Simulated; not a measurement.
# Optical response of a layer of CdF2 (model structure), part 2 of 2

Wanted: the polarisability per area and the absorbance of a CdF2 (model structure) sheet. The structure is a model built here, which may or may not match a known phase.

DFT, PBE, plane-wave PAW, default files, scalar-relativistic, independent-particle optical response without local fields.

So far: Starting point; Relaxation.

### Step 3. Ground state and bands

The self-consistent density comes first; it also tells whether there is a gap, which decides the occupations and the need for a Drude term.

This step: DFT, PBE, plane-wave PAW, default files, scalar-relativistic, ground state.

The cell differs from the one that the last finished run ended in (c 28.210 → 16.990 Å).

Input file input.yaml:

```yaml
crystal:
  lattice:
    - [3.5516104583, 0.0067678617, 0.0]
    - [1.7697977974, 3.0795842981, 0.0]
    - [0.0, 0.0, 16.99]
  atoms:
    - { symbol: Cd, position: [0.6671709133, 0.6654930167, 0.5] }
    - { symbol: F, position: [0.0004977032, -0.0011693588, 0.5585402458] }
    - { symbol: F, position: [0.3338441235, 0.3321553922, 0.4414597542] }
kpoints:
  mp_grid: { grid: [9, 9, 1] }
  band_path:
    path:
      - [0.0, 0.0, 0.0]
      - [0.0, 0.5, 0.0]
      - [0.33337838, 0.66667553, 0.0]
      - [0.5, 0.5, 0.0]
      - [0.66662162, 0.33332447, 0.0]
      - [0.5, 0.0, 0.0]
      - [0.0, 0.0, 0.0]
    npoints: 10
scf:
  occupations: { method: fermi_dirac, width: 0.05 }
  n_extra_bands: 7
hamiltonian:
  xc: pbe
  pseudopotentials: { kind: paw }
output:
  forces: true
  stress: true
  populations: true
  write_bands: true
```

Run with:

```sh
> dft run input.yaml --threads 4 --pin off --max-ram 8192MiB --backend cpu --events-out ev --progress --plain --runs-dir out
```

Numbers of over 12 decimals in the logs are rounded to 6 here.

The program printed:

```text
Warning: 2 symmetry operations that the atoms keep within the bar at which the run's group was sought (crystal.symmetry.tolerance 1.0e-5, or twice it) were not taken beside the 2 unitary ones that the detection took (of a slab, those that keep its plane). If the more symmetric cell is meant, write the vectors of crystal.lattice to more decimals, or, with the positions in fractional coordinates, give it by lengths and [...]
[...]
Crystal: 3 atoms, lattice volume = 185.624 Å³
Basis set: ecut = 420 eV, 3591 PW (Γ), exchange–correlation on 48×48×240 points (8 copies of the dense FFT grid, shifted against one another)
Bands: 24, of which v1, the nominal top of the filled ones, is band 17 counted from 1 (16 counted from 0)
Symmetry: 2 space group operations
[...]
k-points: 41 of 81
[...]
SCF iter   1: F=—  HF=-9871.957664 eV  |F-HF|=—  |Δ(HF+E_count)|=         —  Δρ=6.28e-4  dr2=3.92e-3  ethr=1.77e-3  ⟨swp⟩=6.9  Hψ=4940  notcnv=0  defer=14
[...]
SCF iter   6: F=-9871.956451 eV  HF=-9871.956451 eV  |F-HF|=1.10e-8  |Δ(HF+E_count)|=   1.19e-7  Δρ=3.34e-6  dr2=1.14e-8  ethr=2.61e-10  ⟨swp⟩=9.4  Hψ=5269  notcnv=0
SCF 1 converged in 6 iterations: F = -9871.956451 eV  dr2 = 1.14e-8
[...]
NSCF: frozen V_eff on 61 k-points
SCF converged after 6 iterations
Free energy (F): -9871.956451 eV
[...]
Internal energy: -9871.956451 eV  (E = F + TS)
E sigma→0 (E₀):  -9871.956451 eV
Fermi energy:    -3.589883 eV
[...]
--- Forces (eV/Å), atoms counted from 1 ---
  atom   1  Cd     0.00000000     0.00000000     0.00000000
  atom   2  F      0.00009515     0.00006225     0.00310249
  atom   3  F     -0.00009515    -0.00006225    -0.00310249
  max |Σ_I F_I| component: 0.00e0 eV/Å
--- Stress (GPa, compression-positive) ---
        0.020440       0.000417       0.000164
        0.000417       0.018221       0.000107
        0.000164       0.000107       0.005052
  P = ⅓ Tr σ = 0.0146 GPa (0.146 kbar)
--- Band table (eV; the first three rows and the last of 41) ---
  k-point 0: bands = [... 13 lower, -6.7522, -6.4042, -5.6001, -5.5998, -1.7279, 1.6683, 3.0122, 3.7760, ... 3 higher]
  k-point 1: bands = [... 13 lower, -6.7232, -6.3537, -5.7598, -5.6255, -1.3887, 1.9044, 3.1976, 3.9903, ... 3 higher]
  k-point 2: bands = [... 13 lower, -6.8886, -6.2776, -6.0534, -5.6560, -0.5184, 2.5392, 3.7456, 4.6099, ... 3 higher]
  k-point 40: bands = [... 13 lower, -7.4077, -6.6518, -5.8895, -5.6908, 1.8661, 3.9711, 4.9229, 6.2972, ... 3 higher]
--- Löwdin populations: 3 sites ---
  site symbol       q [e]
     0     Cd     18.4534
     1      F      7.7011
     2      F      7.7011
  spilling = 0.004249 (of n_electrons = 34.000000)
```

Wall time 1.3 s (4 threads of AMD EPYC 9R45, shared host); peak memory 0.59 GiB; 4.9 s of CPU time.

Read-outs, printed or worked out from the files:

| Quantity | Value |
| --- | --- |
| free energy | -9871.9565 eV |
| Fermi energy | -3.590 eV |
| gap by band count | 3.872 eV |
| electrons | 34 |
| symmetry operations | 2 |
| gap on the k-mesh | 3.872 eV |
| gap on the path | 3.872 eV |
| least direct gap on the path | 3.872 eV |

There is a gap, 3.87 eV on the path, so no carriers' term is needed.

The electronic bands at the labelled points (eV, zero at the Fermi level; v1 is the highest filled band, c1 the lowest empty one):

```csv
point,v4,v3,v2,v1,c1,c2,c3,c4
Γ,-3.16,-2.81,-2.01,-2.01,1.86,5.26,6.60,7.37
Y,-3.89,-3.01,-2.30,-2.02,5.37,7.31,8.44,9.77
H,-3.74,-3.47,-2.27,-2.27,5.79,8.88,9.09,9.09
C,-3.89,-3.01,-2.30,-2.02,5.37,7.31,8.44,9.77
H1,-3.74,-3.47,-2.27,-2.27,5.79,8.88,9.09,9.09
X,-3.89,-3.01,-2.30,-2.02,5.37,7.31,8.44,9.77
Γ,-3.16,-2.81,-2.01,-2.01,1.86,5.26,6.60,7.37
```

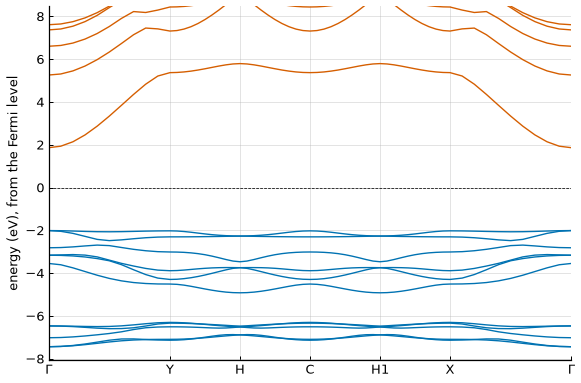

Electronic bands along the path; lines of filled and empty bands in two colours.

### Step 4. Spectrum

The spectrum is a sum over vertical transitions between filled and empty bands at the fixed density, so many empty bands are needed.

This step: DFT, PBE, plane-wave PAW, default files, scalar-relativistic, independent-particle optical response without local fields.

input.yaml, the sections that differ from step 3:

```yaml
kpoints:
  mp_grid: { grid: [9, 9, 1] }
scf:
  occupations: { method: fixed }
output:
  optics:
    e_range: [0, 10]
    de: 0.05
    sigma: 0.15
    nscf_kmesh: { grid: [15, 15, 1] }
    bands: { spectra_wanted_up_to: 10 }
# crystal, hamiltonian: as in step 3
```

The program printed:

```text
[...]
Crystal: 3 atoms, lattice volume = 185.624 Å³
Basis set: ecut = 420 eV, 3591 PW (Γ)
Bands: 21, of which v1, the nominal top of the filled ones, is band 17 counted from 1 (16 counted from 0)
Symmetry: 2 space group operations
[...]
k-points: 41 of 81
[...]
SCF iter   1: F=—  HF=-9871.957568 eV  |F-HF|=—  |Δ(HF+E_count)|=         —  Δρ=6.25e-4  dr2=3.87e-3  ethr=1.77e-3  ⟨swp⟩=5.3  Hψ=3744  notcnv=0  defer=66
[...]
SCF iter   8: F=-9871.956494 eV  HF=-9871.956494 eV  |F-HF|=9.82e-11  |Δ(HF+E_count)|=   2.46e-9  Δρ=1.29e-7  dr2=9.26e-12  ethr=1.00e-12  ⟨swp⟩=8.8  Hψ=4574  notcnv=0
SCF 1 converged in 8 iterations: F = -9871.956494 eV  dr2 = 9.26e-12
[...]
output.optics: what the bands over the 29 summed would add to eps1, eps2 and the energy-loss function is held between a lower and an upper bound (12 Lanczos steps). eps1, eps2 and their loss function (loss_summed_bands) are given on every row as the summed bands alone make them. Along an axis, on a row where the two bounds hold the loss function to about 1 % of the greater of itself and 0.5 % of |1/eps|, its cell (loss_completed) is given, with the completed eps1 and eps2 that it is formed of (a cell that is left empty reads nan in the table and null in the record). The two bounds hold it so along every axis on all 201 rows up to 10.000 eV. [rest of the remark cut]
SCF converged after 8 iterations
Free energy (F): -9871.956494 eV
[...]
Internal energy: -9871.956494 eV  (E = F + TS)
E sigma→0 (E₀):  -9871.956494 eV
Fermi energy:    -5.599725 eV
[...]
--- Band table (eV; the first three rows and the last of 41) ---
  k-point 0: bands = [... 13 lower, -6.7522, -6.4042, -5.6000, -5.5997, -1.7279, 1.6688, 3.0166, 3.7839]
  k-point 1: bands = [... 13 lower, -6.7231, -6.3537, -5.7597, -5.6255, -1.3887, 1.9050, 3.2020, 3.9982]
  k-point 2: bands = [... 13 lower, -6.8886, -6.2776, -6.0533, -5.6560, -0.5184, 2.5400, 3.7500, 4.6176]
  k-point 40: bands = [... 13 lower, -7.4076, -6.6517, -5.8894, -5.6908, 1.8662, 3.9712, 4.9231, 6.2975]
```

Wall time 19 s (4 threads); peak memory 1.5 GiB; 72 s of CPU time.

Numbers from this step:

```
static polarisability along x                         : 0.6194 Å
onset (0.5 % absorbance, or the direct gap if higher) : 4.856 eV
strongest absorbance peak                             : 9.487 eV
peak absorbance                                       : 7.481 %
least direct gap on the mesh                          : 3.872 eV
bands summed                                          : 29
spectra valid up to                                   : 14.40 eV
program's estimate of the k-sum error in Im epsilon   : 0.1 %
electrons in the f-sum                                : 5.094
```

The absorbance of the free sheet, E ∥ x or y has structure finer than the step of the table below, so its rows give means over 0.5 eV, whole bins alone (the curve runs from 0 to 10 eV). Peaks (eV: height): 9.50: 7.47.

The absorbance of the free sheet, E ∥ x or y by photon energy; means over each step:

```csv
photon energy (eV),"absorbance of the free sheet, E ∥ x or y (%)"
3.5,2.4e-4
4.0,0.0559
4.5,0.215
5.0,1.55
5.5,2.49
6.0,2.22
6.5,2.03
7.0,1.94
7.5,2.66
8.0,2.60
8.5,2.80
9.0,4.07
9.5,6.40
```

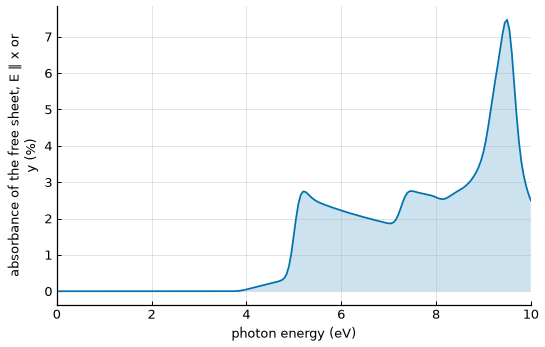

Absorbance of the free sheet, E ∥ x or y against photon energy.

The Im polarisability per area, E ∥ x or y has structure finer than the step of the table below, so its rows give means over 0.5 eV, whole bins alone (the curve runs from 0 to 10 eV). Peaks (eV: height): 5.20: 0.853, 9.50: 1.34.

The Im polarisability per area, E ∥ x or y by photon energy; means over each step:

```csv
photon energy (eV),"Im polarisability per area, E ∥ x or y (Å)"
3.5,1.0e-4
4.0,0.0214
4.5,0.0749
5.0,0.488
5.5,0.731
6.0,0.596
6.5,0.502
7.0,0.444
7.5,0.573
8.0,0.524
8.5,0.532
9.0,0.740
9.5,1.13
```

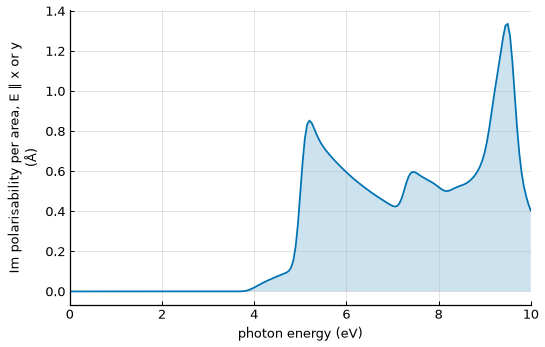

Im polarisability per area, E ∥ x or y, plotted against photon energy.

The Re polarisability per area, E ∥ x or y by photon energy:

```csv
photon energy (eV),"Re polarisability per area, E ∥ x or y (Å)"
0,0.619
1,0.627
2,0.654
3,0.712
4,0.865
5,1.42
6,0.564
7,0.565
8,0.484
9,0.701
10,-0.108
```

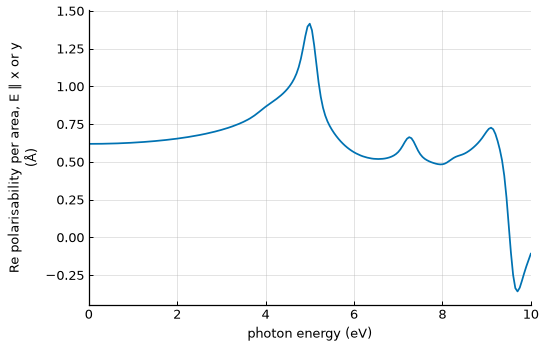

Re polarisability per area, E ∥ x or y, plotted against photon energy.

### Step 5. Static response with local fields

A static field by perturbation theory: the induced potential is included, and the Born charges come with it.

This step: DFT, PBE, plane-wave PAW, default files, scalar-relativistic, static field response by perturbation theory with local fields.

input.yaml, the sections that differ from step 4:

```yaml
crystal:
  lattice:
    - [3.5516104583, 0.0067678617, 0.0]
    - [1.7697977974, 3.0795842981, 0.0]
    - [0.0, 0.0, 16.99]
  atoms:
    - { symbol: Cd, position: [0.6671709133, 0.6654930167, 0.5] }
    - { symbol: F, position: [0.0004977032, -0.0011693588, 0.5585402458] }
    - { symbol: F, position: [0.3338441235, 0.3321553922, 0.4414597542] }
  periodic: [true, true, false]
dielectric: {}
# kpoints, scf, hamiltonian: as in step 4
# output: removed
```

The program printed:

```text
[...]
Warning: crystal.symmetry: narrowed to the stabiliser of the run's FFT grids — unitary ops 2 → 1. A dielectric: run reduces its k-points by its symmetry operations and, unless it solves one direction alone, fills in the field directions that it does not solve by them, which is exact only for operations that map its FFT grids onto themselves: under any other, a row that it fills in would bear another direction's share of the grids' error, or an atom's Born charges a like atom's. Excluded: 1 operation. The run can therefore solve more perturbations, solve them on more k-points, or both, and cost more. [rest of the remark cut]
[...]
Crystal: 3 atoms, lattice volume = 303.493 Å³
Basis set: ecut = 420 eV, 5871 PW (Γ), exchange–correlation on 48×48×384 points (8 copies of the dense FFT grid, shifted against one another)
Bands: 21, of which v1, the nominal top of the filled ones, is band 17 counted from 1 (16 counted from 0)
Symmetry: 2 space group operations
k-points: 41 of 81 (irreducible under 1 space group operation, time reversal used)
[...]
SCF iter   1: F=—  HF=-9871.955715 eV  |F-HF|=—  |Δ(HF+E_count)|=         —  Δρ=5.41e-4  dr2=4.25e-3  ethr=1.77e-3  ⟨swp⟩=6.4  Hψ=4208  notcnv=0  defer=70
[...]
SCF iter   8: F=-9871.956407 eV  HF=-9871.956407 eV  |F-HF|=3.09e-11  |Δ(HF+E_count)|=   1.72e-9  Δρ=1.58e-7  dr2=5.97e-11  ethr=1.00e-12  ⟨swp⟩=15.9  Hψ=5835  notcnv=0
SCF 1 converged in 8 iterations: F = -9871.956407 eV  dr2 = 5.97e-11
[...]
DFPT response loops at Γ: preconditioner auto → none (the input reference at scf.mixing.eps_inf says where Resta's filter doesn't serve); β = 0.50; Broyden in place of MSR1
SCF converged after 8 iterations
Free energy (F): -9871.956407 eV
[...]
Internal energy: -9871.956407 eV  (E = F + TS)
E sigma→0 (E₀):  -9871.956407 eV
Fermi energy:    -8.791718 eV
[...]
--- Band table (eV; the first three rows and the last of 41) ---
  k-point 0: bands = [... 13 lower, -9.9440, -9.5960, -8.7920, -8.7917, -4.9197, -1.5245 (-1.5245°), -0.0950, 0.2007]
  k-point 1: bands = [... 13 lower, -9.9150, -9.5457, -8.9516, -8.8173, -4.5805, -1.2885 (-1.2885°), 0.0882, 0.4040]
  k-point 2: bands = [... 13 lower, -10.0804, -9.4695, -9.2452, -8.8479, -3.7102, -0.6539 (-0.6539°), 0.6276, 1.0045]
  k-point 40: bands = [... 13 lower, -10.5994, -9.8435, -9.0812, -8.8826, -1.3256, 0.7793, 1.7310, 3.1044]
  ° read free of the cell's end (the report's vacuum.weakly_bound_levels)
--- Dielectric response (ions clamped): 3 representative field directions + reference, on 41 of 81 k-points (Σ response iterations 24) ---
  ε∞ (high-frequency dielectric tensor):
        1.267650     0.000000     0.000001
        0.000000     1.267658     0.000003
        0.000002     0.000004     1.084333
  α∞ (the layer's polarisability for a field applied outside it; Å, Gaussian; ε∞ is over the cell's 27.778 Å):
        0.591650     0.000000     0.000003
        0.000000     0.591667     0.000007
        0.000004     0.000009     0.186420
  Born effective charges Z* (e; rows j = field, columns β = displacement):
    site 0:
         2.56791    0.00000    0.00000
         0.00000    2.56798    0.00002
         0.00001    0.00004    0.74616
    site 1:
        -1.28396   -0.00000   -0.00000
        -0.00000   -1.28399   -0.00001
        -0.00001   -0.00002   -0.37308
    site 2:
        -1.28396   -0.00000   -0.00000
        -0.00000   -1.28399   -0.00001
        -0.00001   -0.00002   -0.37308
  Z* charge neutrality: 4.382e-5 e pre-enforcement
  k-mesh period / interband length: 32.0 Å / 1.03 Å = 31.04 at k = (0.0000, 0.0000, 0.0000), direct gap 3.872 eV — 14 or more, which is no proof of convergence; an axis of the mesh has one division: compare the results on two meshes, or along an axis of vacuum in a longer cell
```

The job ended after 13 s (4 threads; peak memory 1.2 GiB; 49 s of CPU time).

Read-outs, printed or worked out from the files:

| Quantity | Value |
| --- | --- |
| static polarisability along x | 0.5916 Å |

Polarisability per area with local fields (Å):

```
0.5916 0.0000 0.0000
0.0000 0.5917 0.0000
0.0000 0.0000 0.1864
```

Diagonal elements. Born, by row:

```csv
atom,Z*xx (e),Z*yy (e),Z*zz (e)
Cd1,2.568,2.568,0.746
F2,-1.284,-1.284,-0.373
F3,-1.284,-1.284,-0.373
```

The principal values of the polarisability per area with local fields are 0.1864, 0.5916 and 0.5917 Å.

### Step 6. Outcome

* gap on the path: 3.87 eV
* least direct gap on the path: 3.87 eV
* static polarisability along x: 0.619 Å
* onset (0.5 % absorbance, or the direct gap if higher): 4.86 eV
* strongest absorbance peak: 9.49 eV
* peak absorbance: 7.48 %
* static polarisability along x (static response with local fields): 0.592 Å

At this level (PBE, independent particles) the CdF2 sheet has a static in-plane polarisability of 0.62 Å (0.59 Å with local fields) and absorbs 0.0 % of green light at normal incidence. The gap on the path is direct, 3.87 eV. The absorbance passes 0.5 % only at 4.86 eV, 0.98 eV above the least direct gap: the lowest transitions are weak or forbidden for this polarisation, or few states take part. In the base run the highest peak of the absorbance is 7.5 % of normally incident light, at 9.49 eV (E ∥ x, up to 10 eV). With local fields and the functional's kernel the static response is 0.592 against 0.619 for independent particles (-4 %). In the base spectrum excitons and phonon-assisted transitions are missing, and so are local fields; PBE gaps are as a rule too small, which pulls the onset down and the polarisability up. In the base run ε includes the program's bounded estimate of what the bands above those summed add. In the base run the cell is 17.0 Å high, and the in-plane polarisability is (ε − 1) times that height over 4π; a run in another cell uses its own height. Besides steps told in other documents, this task had 1 step that ran out of time; those not told in a step above aren't shown.

[Logs are printed without paths, hosts, clocks, repeated set-up lines and the standing remarks that a program may print on its own settings, such as how far it seeks lower states.]

[Hosts, paths, dates, database ids (printed as entryN), source tags and the programs' standing remarks are cut or masked in the printed files.]
